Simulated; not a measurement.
**NHS2 (singlet): B3LYP, r2SCANh over a scan of the distance N1–S2, cc-pVDZ**

Aim: run NHS2 (singlet) with these functionals over a scan of the distance N1–S2, and hold them against the top wave-function level at the same points.

Method: cc-pVDZ, all electrons in the functionals; program: unnamed code, Gaussian basis.

The runs, in order: B3LYP, r2SCANh, at 1.305 Å; 1.435 Å; 1.617 Å; 1.769 Å; 1.933 Å; 2.275 Å; 2.566 Å; 3.061 Å; 3.577 Å; 4.320 Å; 5.479 Å (not every functional at every point).

33 further runs of the same task are left out: 10 for a known fault of the program, 1 for a mislabelled method, 19 that didn't finish, 3 set aside as unsound or not needed.

## 1. What is computed

The geometry derives from a PBE0/def2-TZVP stationary point (not a proven minimum). One bond is set to the value named and the two fragments are kept rigid.

4 atoms, charge 0, spin multiplicity 1.

Atoms are counted from 1 here; the program's logs count them from 0.

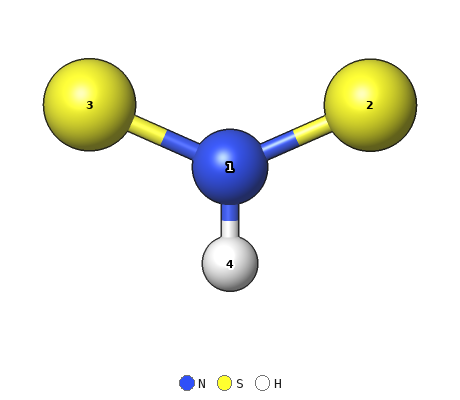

The geometry (nitrogen blue, sulfur yellow, hydrogen white); atoms are numbered from 1 in the order of the file.

No dispersion term is added. B3LYP takes the VWN-RPA correlation.

The geometry shown and the zero of energy belong to the point 1.617 Å. The yardstick, UCCSD(T), and other wave-function levels (R restricted, U unrestricted, valence and pair active spaces) come from earlier runs.

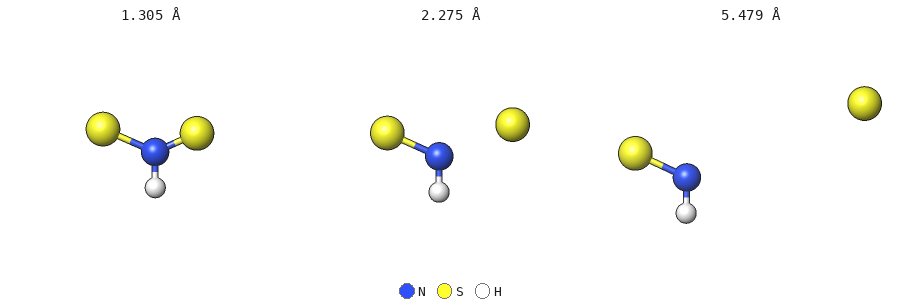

Three points of the scan; sticks are drawn by distance.

## 2. B3LYP, 1.305 Å

Contents of in.yaml:

```yaml
crystal:
  periodic: [false, false, false]
  atoms:
    - {symbol: N, position_ang: [0.000000, -0.466520, -0.115688]}
    - {symbol: S, position_ang: [0.000000, 0.062007, -1.308871]}
    - {symbol: S, position_ang: [0.000000, 0.188492, 1.363043]}
    - {symbol: H, position_ang: [0.000000, -1.486046, -0.115688]}
basis:
  gaussian: {orbitals: cc-pVDZ}
magnetization: {spin_polarized: true, initial_magnetization: 0}
hamiltonian: {xc: {name: B3LYP}}
```

On the command line:

```console
$ dft run in.yaml --threads 1 --pin off --events-out ev --progress --plain --max-ram 2393MiB
```

Log:

```text
Functional definition: B3LYP
  name "B3LYP"
  cite "Stephens, Devlin, Chabalowski & Frisch, J. Phys. Chem. 98, 11623 (1994) doi:10.1021/j100096a001"
  cite "Becke, Phys. Rev. A 38, 3098 (1988) doi:10.1103/PhysRevA.38.3098"
  cite "Lee, Yang & Parr, Phys. Rev. B 37, 785 (1988) doi:10.1103/PhysRevB.37.785"
  cite "Vosko, Wilk & Nusair, Can. J. Phys. 58, 1200 (1980) doi:10.1139/p80-159"
  parameter a0 = 0.2
  parameter ax = 0.72
  parameter ac = 0.81
  exchange = (1 - a0 - ax)*slater_x + ax*b88_x + a0*exact_x
  correlation = (1 - ac)*vwn_rpa_c + ac*lyp_c
565 factors; integrals over basis functions are off by at most 1.3e-3 eV
mean field evaluation 1: about -23169.8482 eV, gradient 2.4e1 eV
mean field evaluation 2: about -23166.2014 eV, gradient 3.7e1 eV
mean field evaluation 4: about -23172.2556 eV, gradient 3.5e0 eV
mean field evaluation 8: about -23172.4871 eV, gradient 1.2e-1 eV
mean field evaluation 16: about -23172.4872 eV, gradient 5.8e-5 eV
mean field -23172.48720863 eV, -851.5731980412 hartree, gradient 3.4e-6 eV, S^2 0.000000; 2 other end points of the search recorded, 0 dependent functions left out
reference -23172.48739438 eV, -851.5732048674 hartree; 20, 20 occupied and 35, 35 virtual orbitals, 565 factors
Total energy: -23172.48739438 eV, -851.5732048674 hartree
```

Run time: 3.1 s. Hardware: 1 thread of Arm Neoverse V2, shared host.

From the report: ⟨S²⟩ of the determinant 0.000 (pure singlet: 0.00).

## 3. B3LYP, 1.435 Å

Contents of in.yaml:

```yaml
crystal:
  periodic: [false, false, false]
  atoms:
    - {symbol: N, position_ang: [0.000000, -0.487851, -0.067532]}
    - {symbol: S, position_ang: [0.000000, 0.093326, -1.379576]}
    - {symbol: S, position_ang: [0.000000, 0.167161, 1.411199]}
    - {symbol: H, position_ang: [0.000000, -1.507377, -0.067532]}
basis:
  gaussian: {orbitals: cc-pVDZ}
magnetization: {spin_polarized: true, initial_magnetization: 0}
hamiltonian: {xc: {name: B3LYP}}
```

The command is unchanged.

Log (excerpt; [...] marks lines left out):

```text
Functional definition: B3LYP
  name "B3LYP"
  cite "Stephens, Devlin, Chabalowski & Frisch, J. Phys. Chem. 98, 11623 (1994) doi:10.1021/j100096a001"
  cite "Becke, Phys. Rev. A 38, 3098 (1988) doi:10.1103/PhysRevA.38.3098"
  cite "Lee, Yang & Parr, Phys. Rev. B 37, 785 (1988) doi:10.1103/PhysRevB.37.785"
  cite "Vosko, Wilk & Nusair, Can. J. Phys. 58, 1200 (1980) doi:10.1139/p80-159"
[...]
566 factors; integrals over basis functions are off by at most 1.4e-3 eV
[...]
mean field -23175.20193682 eV, -851.6729624620 hartree, gradient 1.4e-5 eV, S^2 0.000000; 3 other end points of the search recorded, 0 dependent functions left out
reference -23175.20212697 eV, -851.6729694498 hartree; 20, 20 occupied and 35, 35 virtual orbitals, 566 factors
Total energy: -23175.20212697 eV, -851.6729694498 hartree
```

Wall time 3.5 s (1 thread of Arm Neoverse V2, shared host).

From the report: ⟨S²⟩ of the determinant 0.000 (pure singlet: 0.00).

## 4. B3LYP, 1.617 Å

Contents of in.yaml:

```yaml
crystal:
  periodic: [false, false, false]
  atoms:
    - {symbol: N, position_ang: [0.000000, -0.517765, 0.000000]}
    - {symbol: S, position_ang: [0.000000, 0.137247, -1.478731]}
    - {symbol: S, position_ang: [0.000000, 0.137247, 1.478731]}
    - {symbol: H, position_ang: [0.000000, -1.537291, 0.000000]}
basis:
  gaussian: {orbitals: cc-pVDZ}
magnetization: {spin_polarized: true, initial_magnetization: 0}
hamiltonian: {xc: {name: B3LYP}}
```

Launched as before.

Log (excerpt; [...] marks lines left out):

```text
Functional definition: B3LYP
  name "B3LYP"
  cite "Stephens, Devlin, Chabalowski & Frisch, J. Phys. Chem. 98, 11623 (1994) doi:10.1021/j100096a001"
  cite "Becke, Phys. Rev. A 38, 3098 (1988) doi:10.1103/PhysRevA.38.3098"
  cite "Lee, Yang & Parr, Phys. Rev. B 37, 785 (1988) doi:10.1103/PhysRevB.37.785"
  cite "Vosko, Wilk & Nusair, Can. J. Phys. 58, 1200 (1980) doi:10.1139/p80-159"
[...]
565 factors; integrals over basis functions are off by at most 1.4e-3 eV
[...]
mean field -23176.31856599 eV, -851.7139978272 hartree, gradient 3.0e-6 eV, S^2 0.000000; 3 other end points of the search recorded, 0 dependent functions left out
reference -23176.31875738 eV, -851.7140048606 hartree; 20, 20 occupied and 35, 35 virtual orbitals, 565 factors
Total energy: -23176.31875738 eV, -851.7140048606 hartree
```

Wall time 6.5 s (1 thread of Arm Neoverse V2, shared host).

From the report: ⟨S²⟩ of the determinant 0.000 (pure singlet: 0.00).

## 5. B3LYP, 1.769 Å

Contents of in.yaml:

```yaml
crystal:
  periodic: [false, false, false]
  atoms:
    - {symbol: N, position_ang: [0.000000, -0.542655, 0.056191]}
    - {symbol: S, position_ang: [0.000000, 0.173792, -1.561234]}
    - {symbol: S, position_ang: [0.000000, 0.112357, 1.534922]}
    - {symbol: H, position_ang: [0.000000, -1.562181, 0.056191]}
basis:
  gaussian: {orbitals: cc-pVDZ}
magnetization: {spin_polarized: true, initial_magnetization: 0}
hamiltonian: {xc: {name: B3LYP}}
```

Same command.

Log (excerpt; [...] marks lines left out):

```text
Functional definition: B3LYP
  name "B3LYP"
  cite "Stephens, Devlin, Chabalowski & Frisch, J. Phys. Chem. 98, 11623 (1994) doi:10.1021/j100096a001"
  cite "Becke, Phys. Rev. A 38, 3098 (1988) doi:10.1103/PhysRevA.38.3098"
  cite "Lee, Yang & Parr, Phys. Rev. B 37, 785 (1988) doi:10.1103/PhysRevB.37.785"
  cite "Vosko, Wilk & Nusair, Can. J. Phys. 58, 1200 (1980) doi:10.1139/p80-159"
[...]
566 factors; integrals over basis functions are off by at most 1.4e-3 eV
[...]
mean field -23176.19256721 eV, -851.7093674574 hartree, gradient 1.0e-5 eV, S^2 0.177123; 5 other end points of the search recorded, 0 dependent functions left out
reference -23176.19275958 eV, -851.7093745269 hartree; 20, 20 occupied and 35, 35 virtual orbitals, 566 factors
Total energy: -23176.19275958 eV, -851.7093745269 hartree
```

It took 6.5 s on 1 thread of Arm Neoverse V2, shared host.

From the report: ⟨S²⟩ of the determinant 0.177 (pure singlet: 0.00).

From 1.617 Å: +0.126 eV.

## 6. B3LYP, 1.933 Å

Contents of in.yaml:

```yaml
crystal:
  periodic: [false, false, false]
  atoms:
    - {symbol: N, position_ang: [0.000000, -0.569565, 0.116942]}
    - {symbol: S, position_ang: [0.000000, 0.213303, -1.650431]}
    - {symbol: S, position_ang: [0.000000, 0.085447, 1.595673]}
    - {symbol: H, position_ang: [0.000000, -1.589091, 0.116942]}
basis:
  gaussian: {orbitals: cc-pVDZ}
magnetization: {spin_polarized: true, initial_magnetization: 0}
hamiltonian: {xc: {name: B3LYP}}
```

Same command.

Log (excerpt; [...] marks lines left out):

```text
Functional definition: B3LYP
  name "B3LYP"
  cite "Stephens, Devlin, Chabalowski & Frisch, J. Phys. Chem. 98, 11623 (1994) doi:10.1021/j100096a001"
  cite "Becke, Phys. Rev. A 38, 3098 (1988) doi:10.1103/PhysRevA.38.3098"
  cite "Lee, Yang & Parr, Phys. Rev. B 37, 785 (1988) doi:10.1103/PhysRevB.37.785"
  cite "Vosko, Wilk & Nusair, Can. J. Phys. 58, 1200 (1980) doi:10.1139/p80-159"
[...]
567 factors; integrals over basis functions are off by at most 1.4e-3 eV
[...]
mean field -23175.67557538 eV, -851.6903683583 hartree, gradient 2.2e-5 eV, S^2 0.325384; 8 other end points of the search recorded, 0 dependent functions left out
reference -23175.67576979 eV, -851.6903755024 hartree; 20, 20 occupied and 35, 35 virtual orbitals, 567 factors
Total energy: -23175.67576979 eV, -851.6903755024 hartree
```

Wall time 8 s (1 thread of Arm Neoverse V2, shared host).

From the report: ⟨S²⟩ of the determinant 0.325 (pure singlet: 0.00).

From 1.617 Å: +0.643 eV.

## 7. B3LYP, 2.275 Å

Contents of in.yaml:

```yaml
crystal:
  periodic: [false, false, false]
  atoms:
    - {symbol: N, position_ang: [0.000000, -0.625681, 0.243629]}
    - {symbol: S, position_ang: [0.000000, 0.295697, -1.836440]}
    - {symbol: S, position_ang: [0.000000, 0.029331, 1.722360]}
    - {symbol: H, position_ang: [0.000000, -1.645207, 0.243629]}
basis:
  gaussian: {orbitals: cc-pVDZ}
magnetization: {spin_polarized: true, initial_magnetization: 0}
hamiltonian: {xc: {name: B3LYP}}
```

Same command.

Log (excerpt; [...] marks lines left out):

```text
Functional definition: B3LYP
  name "B3LYP"
  cite "Stephens, Devlin, Chabalowski & Frisch, J. Phys. Chem. 98, 11623 (1994) doi:10.1021/j100096a001"
  cite "Becke, Phys. Rev. A 38, 3098 (1988) doi:10.1103/PhysRevA.38.3098"
  cite "Lee, Yang & Parr, Phys. Rev. B 37, 785 (1988) doi:10.1103/PhysRevB.37.785"
  cite "Vosko, Wilk & Nusair, Can. J. Phys. 58, 1200 (1980) doi:10.1139/p80-159"
[...]
567 factors; integrals over basis functions are off by at most 1.5e-3 eV
[...]
mean field -23174.42484563 eV, -851.6444048876 hartree, gradient 1.5e-5 eV, S^2 0.755530; 10 other end points of the search recorded, 0 dependent functions left out
reference -23174.42504852 eV, -851.6444123437 hartree; 20, 20 occupied and 35, 35 virtual orbitals, 567 factors
Total energy: -23174.42504852 eV, -851.6444123437 hartree
```

Run time: 15 s. Hardware: 1 thread of Arm Neoverse V2, shared host.

From the report: ⟨S²⟩ of the determinant 0.756 (pure singlet: 0.00). The determinant is far from a pure spin state, so its energy mixes those of several spin states (harmless only where they are near-degenerate, as at dissociation).

From 1.617 Å: +1.894 eV.

## 8. B3LYP, 2.566 Å

Contents of in.yaml:

```yaml
crystal:
  periodic: [false, false, false]
  atoms:
    - {symbol: N, position_ang: [0.000000, -0.673430, 0.351424]}
    - {symbol: S, position_ang: [0.000000, 0.365804, -1.994711]}
    - {symbol: S, position_ang: [0.000000, -0.018418, 1.830155]}
    - {symbol: H, position_ang: [0.000000, -1.692956, 0.351424]}
basis:
  gaussian: {orbitals: cc-pVDZ}
magnetization: {spin_polarized: true, initial_magnetization: 0}
hamiltonian: {xc: {name: B3LYP}}
```

The command is unchanged.

Log (excerpt; [...] marks lines left out):

```text
Functional definition: B3LYP
  name "B3LYP"
  cite "Stephens, Devlin, Chabalowski & Frisch, J. Phys. Chem. 98, 11623 (1994) doi:10.1021/j100096a001"
  cite "Becke, Phys. Rev. A 38, 3098 (1988) doi:10.1103/PhysRevA.38.3098"
  cite "Lee, Yang & Parr, Phys. Rev. B 37, 785 (1988) doi:10.1103/PhysRevB.37.785"
  cite "Vosko, Wilk & Nusair, Can. J. Phys. 58, 1200 (1980) doi:10.1139/p80-159"
[...]
567 factors; integrals over basis functions are off by at most 1.5e-3 eV
[...]
mean field -23173.91066066 eV, -851.6255089384 hartree, gradient 2.2e-6 eV, S^2 1.568638; 13 other end points of the search recorded, 0 dependent functions left out
reference -23173.91087271 eV, -851.6255167311 hartree; 20, 20 occupied and 35, 35 virtual orbitals, 567 factors
Total energy: -23173.91087271 eV, -851.6255167311 hartree
```

It took 27 s on 1 thread of Arm Neoverse V2, shared host.

From the report: ⟨S²⟩ of the determinant 1.569 (pure singlet: 0.00). The determinant is far from a pure spin state, so its energy mixes those of several spin states (harmless only where they are near-degenerate, as at dissociation).

From 1.617 Å: +2.408 eV.

## 9. B3LYP, 3.061 Å

Contents of in.yaml:

```yaml
crystal:
  periodic: [false, false, false]
  atoms:
    - {symbol: N, position_ang: [0.000000, -0.754651, 0.534787]}
    - {symbol: S, position_ang: [0.000000, 0.485058, -2.263935]}
    - {symbol: S, position_ang: [0.000000, -0.099639, 2.013518]}
    - {symbol: H, position_ang: [0.000000, -1.774177, 0.534787]}
basis:
  gaussian: {orbitals: cc-pVDZ}
magnetization: {spin_polarized: true, initial_magnetization: 0}
hamiltonian: {xc: {name: B3LYP}}
```

The command is unchanged.

Log (excerpt; [...] marks lines left out):

```text
Functional definition: B3LYP
  name "B3LYP"
  cite "Stephens, Devlin, Chabalowski & Frisch, J. Phys. Chem. 98, 11623 (1994) doi:10.1021/j100096a001"
  cite "Becke, Phys. Rev. A 38, 3098 (1988) doi:10.1103/PhysRevA.38.3098"
  cite "Lee, Yang & Parr, Phys. Rev. B 37, 785 (1988) doi:10.1103/PhysRevB.37.785"
  cite "Vosko, Wilk & Nusair, Can. J. Phys. 58, 1200 (1980) doi:10.1139/p80-159"
[...]
569 factors; integrals over basis functions are off by at most 1.5e-3 eV
[...]
mean field -23173.65939759 eV, -851.6162751910 hartree, gradient 3.6e-6 eV, S^2 1.910719; 12 other end points of the search recorded, 0 dependent functions left out
reference -23173.65962052 eV, -851.6162833833 hartree; 20, 20 occupied and 35, 35 virtual orbitals, 569 factors
Total energy: -23173.65962052 eV, -851.6162833833 hartree
```

Wall time 20 s (1 thread of Arm Neoverse V2, shared host).

From the report: ⟨S²⟩ of the determinant 1.911 (pure singlet: 0.00). The determinant is far from a pure spin state, so its energy mixes those of several spin states (harmless only where they are near-degenerate, as at dissociation).

From 1.617 Å: +2.659 eV.

## 10. B3LYP, 3.577 Å

Contents of in.yaml:

```yaml
crystal:
  periodic: [false, false, false]
  atoms:
    - {symbol: N, position_ang: [0.000000, -0.839319, 0.725929]}
    - {symbol: S, position_ang: [0.000000, 0.609371, -2.544580]}
    - {symbol: S, position_ang: [0.000000, -0.184307, 2.204660]}
    - {symbol: H, position_ang: [0.000000, -1.858845, 0.725929]}
basis:
  gaussian: {orbitals: cc-pVDZ}
magnetization: {spin_polarized: true, initial_magnetization: 0}
hamiltonian: {xc: {name: B3LYP}}
```

Same command.

Log (excerpt; [...] marks lines left out):

```text
Functional definition: B3LYP
  name "B3LYP"
  cite "Stephens, Devlin, Chabalowski & Frisch, J. Phys. Chem. 98, 11623 (1994) doi:10.1021/j100096a001"
  cite "Becke, Phys. Rev. A 38, 3098 (1988) doi:10.1103/PhysRevA.38.3098"
  cite "Lee, Yang & Parr, Phys. Rev. B 37, 785 (1988) doi:10.1103/PhysRevB.37.785"
  cite "Vosko, Wilk & Nusair, Can. J. Phys. 58, 1200 (1980) doi:10.1139/p80-159"
[...]
569 factors; integrals over basis functions are off by at most 1.5e-3 eV
[...]
mean field -23173.56817413 eV, -851.6129227905 hartree, gradient 4.3e-6 eV, S^2 1.986641; 20 other end points of the search recorded, 0 dependent functions left out
reference -23173.56840719 eV, -851.6129313555 hartree; 20, 20 occupied and 35, 35 virtual orbitals, 569 factors
Total energy: -23173.56840719 eV, -851.6129313555 hartree
```

Run time: 40 s. Hardware: 1 thread of Arm Neoverse V2, shared host.

From the report: ⟨S²⟩ of the determinant 1.987 (pure singlet: 0.00). The determinant is far from a pure spin state, so its energy mixes those of several spin states (harmless only where they are near-degenerate, as at dissociation).

From 1.617 Å: +2.750 eV.

## 11. B3LYP, 4.320 Å

Contents of in.yaml:

```yaml
crystal:
  periodic: [false, false, false]
  atoms:
    - {symbol: N, position_ang: [0.000000, -0.961233, 1.001158]}
    - {symbol: S, position_ang: [0.000000, 0.788373, -2.948688]}
    - {symbol: S, position_ang: [0.000000, -0.306221, 2.479889]}
    - {symbol: H, position_ang: [0.000000, -1.980759, 1.001158]}
basis:
  gaussian: {orbitals: cc-pVDZ}
magnetization: {spin_polarized: true, initial_magnetization: 0}
hamiltonian: {xc: {name: B3LYP}}
```

The command is unchanged.

Log (excerpt; [...] marks lines left out):

```text
Functional definition: B3LYP
  name "B3LYP"
  cite "Stephens, Devlin, Chabalowski & Frisch, J. Phys. Chem. 98, 11623 (1994) doi:10.1021/j100096a001"
  cite "Becke, Phys. Rev. A 38, 3098 (1988) doi:10.1103/PhysRevA.38.3098"
  cite "Lee, Yang & Parr, Phys. Rev. B 37, 785 (1988) doi:10.1103/PhysRevB.37.785"
  cite "Vosko, Wilk & Nusair, Can. J. Phys. 58, 1200 (1980) doi:10.1139/p80-159"
[...]
566 factors; integrals over basis functions are off by at most 1.5e-3 eV
[...]
mean field -23173.52513956 eV, -851.6113412995 hartree, gradient 1.3e-6 eV, S^2 2.006834; 7 other end points of the search recorded, 0 dependent functions left out
reference -23173.52538829 eV, -851.6113504400 hartree; 20, 20 occupied and 35, 35 virtual orbitals, 566 factors
Total energy: -23173.52538829 eV, -851.6113504400 hartree
```

Wall time 22 s (1 thread of Arm Neoverse V2, shared host).

From the report: ⟨S²⟩ of the determinant 2.007 (pure singlet: 0.00). The determinant is far from a pure spin state, so its energy mixes those of several spin states (harmless only where they are near-degenerate, as at dissociation).

From 1.617 Å: +2.793 eV.

## 12. B3LYP, 5.479 Å

Contents of in.yaml:

```yaml
crystal:
  periodic: [false, false, false]
  atoms:
    - {symbol: N, position_ang: [0.000000, -1.151406, 1.430486]}
    - {symbol: S, position_ang: [0.000000, 1.067596, -3.579052]}
    - {symbol: S, position_ang: [0.000000, -0.496394, 2.909217]}
    - {symbol: H, position_ang: [0.000000, -2.170932, 1.430486]}
basis:
  gaussian: {orbitals: cc-pVDZ}
magnetization: {spin_polarized: true, initial_magnetization: 0}
hamiltonian: {xc: {name: B3LYP}}
```

Same command.

Log (excerpt; [...] marks lines left out):

```text
Functional definition: B3LYP
  name "B3LYP"
  cite "Stephens, Devlin, Chabalowski & Frisch, J. Phys. Chem. 98, 11623 (1994) doi:10.1021/j100096a001"
  cite "Becke, Phys. Rev. A 38, 3098 (1988) doi:10.1103/PhysRevA.38.3098"
  cite "Lee, Yang & Parr, Phys. Rev. B 37, 785 (1988) doi:10.1103/PhysRevB.37.785"
  cite "Vosko, Wilk & Nusair, Can. J. Phys. 58, 1200 (1980) doi:10.1139/p80-159"
[...]
566 factors; integrals over basis functions are off by at most 1.5e-3 eV
[...]
mean field -23173.51439040 eV, -851.6109462749 hartree, gradient 2.6e-6 eV, S^2 2.008818; 15 other end points of the search recorded, 0 dependent functions left out
reference -23173.51466226 eV, -851.6109562658 hartree; 20, 20 occupied and 35, 35 virtual orbitals, 566 factors
Total energy: -23173.51466226 eV, -851.6109562658 hartree
```

It took 54 s on 1 thread of Arm Neoverse V2, shared host.

From the report: ⟨S²⟩ of the determinant 2.009 (pure singlet: 0.00). The determinant is far from a pure spin state, so its energy mixes those of several spin states (harmless only where they are near-degenerate, as at dissociation).

From 1.617 Å: +2.804 eV.

## 13. r2SCANh, 1.305 Å

Contents of in.yaml:

```yaml
crystal:
  periodic: [false, false, false]
  atoms:
    - {symbol: N, position_ang: [0.000000, -0.466520, -0.115688]}
    - {symbol: S, position_ang: [0.000000, 0.062007, -1.308871]}
    - {symbol: S, position_ang: [0.000000, 0.188492, 1.363043]}
    - {symbol: H, position_ang: [0.000000, -1.486046, -0.115688]}
basis:
  gaussian: {orbitals: cc-pVDZ}
magnetization: {spin_polarized: true, initial_magnetization: 0}
hamiltonian: {xc: {name: r2SCANh}}
```

Same command.

Log (excerpt; [...] marks lines left out):

```text
Functional definition: r2SCANh
  name "r2SCANh"
  cite "Bursch, Neugebauer, Ehlert & Grimme, J. Chem. Phys. 156, 134105 (2022) doi:10.1063/5.0086040"
  cite "Furness, Kaplan, Ning, Perdew & Sun, J. Phys. Chem. Lett. 11, 8208 (2020) doi:10.1021/acs.jpclett.0c02405"
  cite "Furness, Kaplan, Ning, Perdew & Sun, J. Phys. Chem. Lett. 11, 9248 (2020) doi:10.1021/acs.jpclett.0c03077"
  parent r2scan
[...]
565 factors; integrals over basis functions are off by at most 1.3e-3 eV
[...]
mean field -23169.15583806 eV, -851.4507724309 hartree, gradient 2.1e-5 eV, S^2 0.000000; 2 other end points of the search recorded, 0 dependent functions left out
reference -23169.15584421 eV, -851.4507726568 hartree; 20, 20 occupied and 35, 35 virtual orbitals, 565 factors
Total energy: -23169.15584421 eV, -851.4507726568 hartree
```

Wall time 6.5 s (1 thread of Arm Neoverse V2, shared host).

From the report: ⟨S²⟩ of the determinant 0.000 (pure singlet: 0.00).

## 14. r2SCANh, 1.435 Å

Contents of in.yaml:

```yaml
crystal:
  periodic: [false, false, false]
  atoms:
    - {symbol: N, position_ang: [0.000000, -0.487851, -0.067532]}
    - {symbol: S, position_ang: [0.000000, 0.093326, -1.379576]}
    - {symbol: S, position_ang: [0.000000, 0.167161, 1.411199]}
    - {symbol: H, position_ang: [0.000000, -1.507377, -0.067532]}
basis:
  gaussian: {orbitals: cc-pVDZ}
magnetization: {spin_polarized: true, initial_magnetization: 0}
hamiltonian: {xc: {name: r2SCANh}}
```

Launched as before.

Log (excerpt; [...] marks lines left out):

```text
Functional definition: r2SCANh
  name "r2SCANh"
  cite "Bursch, Neugebauer, Ehlert & Grimme, J. Chem. Phys. 156, 134105 (2022) doi:10.1063/5.0086040"
  cite "Furness, Kaplan, Ning, Perdew & Sun, J. Phys. Chem. Lett. 11, 8208 (2020) doi:10.1021/acs.jpclett.0c02405"
  cite "Furness, Kaplan, Ning, Perdew & Sun, J. Phys. Chem. Lett. 11, 9248 (2020) doi:10.1021/acs.jpclett.0c03077"
  parent r2scan
[...]
566 factors; integrals over basis functions are off by at most 1.4e-3 eV
[...]
mean field -23171.85576450 eV, -851.5499928974 hartree, gradient 2.1e-5 eV, S^2 0.000000; 3 other end points of the search recorded, 0 dependent functions left out
reference -23171.85577065 eV, -851.5499931236 hartree; 20, 20 occupied and 35, 35 virtual orbitals, 566 factors
Total energy: -23171.85577065 eV, -851.5499931236 hartree
```

It took 8 s on 1 thread of Arm Neoverse V2, shared host.

From the report: ⟨S²⟩ of the determinant 0.000 (pure singlet: 0.00).

[end of part 1 of 2]
